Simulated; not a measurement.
# C₂H₅AlO: Born-Oppenheimer dynamics

Aim: follow C₂H₅AlO for 30 steps at constant energy (500 K) and see how far bonds stretch and how energy moves between motion and potential.

The runs use an electronic-structure code, Gaussian basis; BLYP/def2-SVP.

## Step 1: The relaxed structure

The geometry comes from an earlier relaxation with PBE0-D4 in a triple-zeta def2 set; it is a stationary point, not always the lowest conformer.

SMILES `[CH2]1O[CH2][AlH]1`, 9 atoms, charge 0, spin multiplicity 1.

Atoms are counted from 1 here; the program's logs count them from 0.

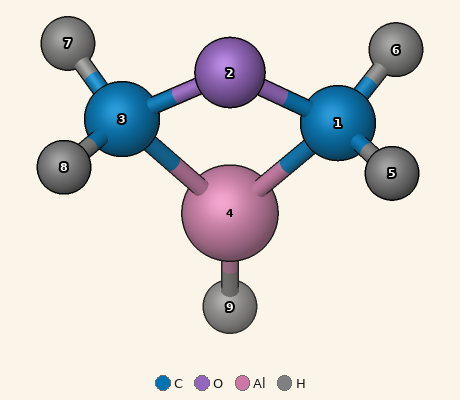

The geometry (carbon blue, oxygen purple, aluminium pink, hydrogen grey); atoms are numbered from 1 in the order of the file.

## Step 2: Dynamics

in.yaml

```yaml
crystal:
  periodic: [false, false, false]
  atoms:
    - {symbol: C, position_ang: [-0.300068, 0.980332, -0.667378]}
    - {symbol: O, position_ang: [0.806884, 0.073503, -0.848179]}
    - {symbol: C, position_ang: [0.781801, -0.945212, 0.172586]}
    - {symbol: Al, position_ang: [-0.832455, -0.088194, 0.892605]}
    - {symbol: H, position_ang: [-0.934958, 0.986080, -1.561721]}
    - {symbol: H, position_ang: [0.068139, 2.003266, -0.522400]}
    - {symbol: H, position_ang: [1.711744, -0.922079, 0.753668]}
    - {symbol: H, position_ang: [0.708439, -1.938944, -0.285767]}
    - {symbol: H, position_ang: [-1.921025, -0.195154, 2.049487]}
basis:
  gaussian: {orbitals: def2-SVP}
hamiltonian: {xc: {name: BLYP}}
md: {timestep: 1 fs, n_steps: 30, ensemble: nve, temperature: 500, initial_velocities: maxwell_boltzmann, seed: 275}
```

Command:

```sh
> dft run in.yaml --threads 2 --pin off --events-out ev --progress --plain --max-ram 4352MiB
```

The log of the run (excerpt; [...] marks lines left out):

```text
Functional definition: BLYP
  name "BLYP"
  cite "Becke, Phys. Rev. A 38, 3098 (1988) doi:10.1103/PhysRevA.38.3098"
  cite "Lee, Yang & Parr, Phys. Rev. B 37, 785 (1988) doi:10.1103/PhysRevB.37.785"
[...]
942 factors; their error is unknown
[...]
mean field -10790.63316615 eV, -396.5484547023 hartree, gradient 2.1e-5 eV, S^2 0.000000; 0 other end points of the search recorded, 0 dependent functions left out
[...]
reference -10790.63347303 eV, -396.5484659798 hartree; 19, 19 occupied and 66, 66 virtual orbitals, 942 factors
md step     0: t =     0.00 fs  T =   500.0 K  F+E_penalty+E_count = -10790.63316615 eV  E_kin = 0.452410 eV  conserved = -10790.18075616 eV  (27 SCF iters)
[...]
md step     7: t =     7.00 fs  T =   337.2 K  F+E_penalty+E_count = -10790.48476831 eV  E_kin = 0.305118 eV  conserved = -10790.17965013 eV  (30 SCF iters)
[...]
md step    14: t =    14.00 fs  T =   173.1 K  F+E_penalty+E_count = -10790.33090938 eV  E_kin = 0.156607 eV  conserved = -10790.17430217 eV  (31 SCF iters)
[...]
md step    21: t =    21.00 fs  T =   145.8 K  F+E_penalty+E_count = -10790.30357692 eV  E_kin = 0.131951 eV  conserved = -10790.17162631 eV  (31 SCF iters)
[...]
md step    28: t =    28.00 fs  T =   335.6 K  F+E_penalty+E_count = -10790.47849507 eV  E_kin = 0.303698 eV  conserved = -10790.17479666 eV  (30 SCF iters)
[...]
md step    29: t =    29.00 fs  T =   390.0 K  F+E_penalty+E_count = -10790.53093193 eV  E_kin = 0.352875 eV  conserved = -10790.17805688 eV  (31 SCF iters)
[...]
md step    30: t =    30.00 fs  T =   407.6 K  F+E_penalty+E_count = -10790.54880636 eV  E_kin = 0.368813 eV  conserved = -10790.17999286 eV  (28 SCF iters)
Total energy: -10790.54911679 eV, -396.5453659453 hartree
Atom 0 at    -0.354052     0.952360    -0.704448 Å, force     0.487954     1.255221     0.223709 eV/Å
Atom 1 at     0.838393     0.132908    -0.782037 Å, force     0.373492    -0.230705    -0.195711 eV/Å
Atom 2 at     0.740202    -1.011662     0.163911 Å, force     0.806929     0.470284    -0.498230 eV/Å
Atom 3 at    -0.794774    -0.071982     0.892500 Å, force    -0.626446    -0.038716     0.302556 eV/Å
Atom 4 at    -0.985475     0.860752    -1.596307 Å, force    -0.442060    -0.234115    -0.558403 eV/Å
Atom 5 at    -0.071997     2.057055    -0.687235 Å, force    -0.106111    -0.659837     0.133685 eV/Å
Atom 6 at     1.736553    -1.058510     0.688420 Å, force    -0.492148    -0.471784    -0.212845 eV/Å
Atom 7 at     0.515276    -1.934234    -0.431997 Å, force     0.306482    -0.092762     0.358959 eV/Å
Atom 8 at    -1.931824    -0.243631     1.958463 Å, force    -0.308091     0.002416     0.446281 eV/Å
Dipole moment:    -0.193452    -0.031503     0.248066 e Å
```

Wall time 41 s (2 threads of Arm Neoverse V1, shared host).

## Step 3: The trajectory

One row in 2; energies are counted from the first frame:

| time (fs) | T (K) | potential (meV) | conserved (meV) | Al4–H9 (Å) |
| --- | --- | --- | --- | --- |
| 0.0 | 500 | 0.0 | 0.00 | 1.592 |
| 2.0 | 424 | 73.1 | 4.41 | 1.640 |
| 4.0 | 288 | 199.8 | 8.28 | 1.672 |
| 6.0 | 322 | 165.5 | 4.02 | 1.676 |
| 8.0 | 299 | 184.5 | 2.99 | 1.651 |
| 10.0 | 242 | 241.1 | 7.74 | 1.606 |
| 12.0 | 302 | 179.6 | 0.61 | 1.562 |
| 14.0 | 173 | 302.3 | 6.45 | 1.541 |
| 16.0 | 110 | 360.7 | 8.20 | 1.554 |
| 18.0 | 205 | 268.9 | 1.75 | 1.595 |
| 20.0 | 163 | 311.0 | 6.19 | 1.642 |
| 22.0 | 196 | 280.8 | 5.80 | 1.676 |
| 24.0 | 308 | 175.8 | 2.26 | 1.684 |
| 26.0 | 287 | 199.4 | 6.58 | 1.662 |
| 28.0 | 336 | 154.7 | 5.96 | 1.617 |
| 30.0 | 408 | 84.4 | 0.76 | 1.568 |

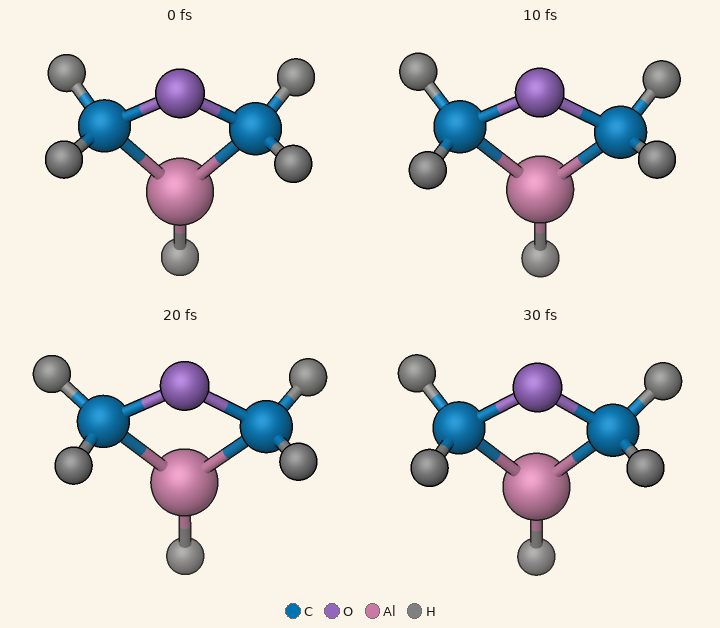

Four frames; sticks are those of the first frame.

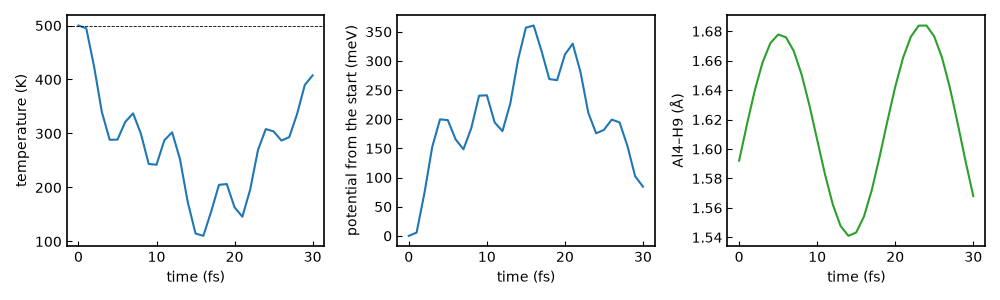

Temperature (the set value dashed), potential energy and the bond that swings most.

Positions (Å) and forces (eV/Å) at 30.0 fs:

```xyz
9

C    -0.354    0.952   -0.704    0.488    1.255    0.224
O     0.838    0.133   -0.782    0.373   -0.231   -0.196
C     0.740   -1.012    0.164    0.807    0.470   -0.498
Al   -0.795   -0.072    0.892   -0.626   -0.039    0.303
H    -0.985    0.861   -1.596   -0.442   -0.234   -0.558
H    -0.072    2.057   -0.687   -0.106   -0.660    0.134
H     1.737   -1.059    0.688   -0.492   -0.472   -0.213
H     0.515   -1.934   -0.432    0.306   -0.093    0.359
H    -1.932   -0.244    1.958   -0.308    0.002    0.446
```

## Step 4: What came out

| quantity | value |
| --- | --- |
| length | 30 steps of 1.0 fs |
| temperature, first and last frame | 500, 408 K |
| temperature, second half | mean 243 K, from 110 to 408 K |
| swing of the potential | 361 meV |
| largest change of the conserved energy | 9.13 meV |
| range of Al4–H9 | 1.541 to 1.684 Å |

What this shows: The temperature starts at 500 K and ranges from 110 to 500 K; in so small a system it swings widely. The conserved energy moves by 9.13 meV, 2.5 % of the potential's swing, so the step is short enough for this stretch. Al4–H9 swings as far as any bond, by 0.14 Å; no bond breaks. A run of 30 fs gives no averages.
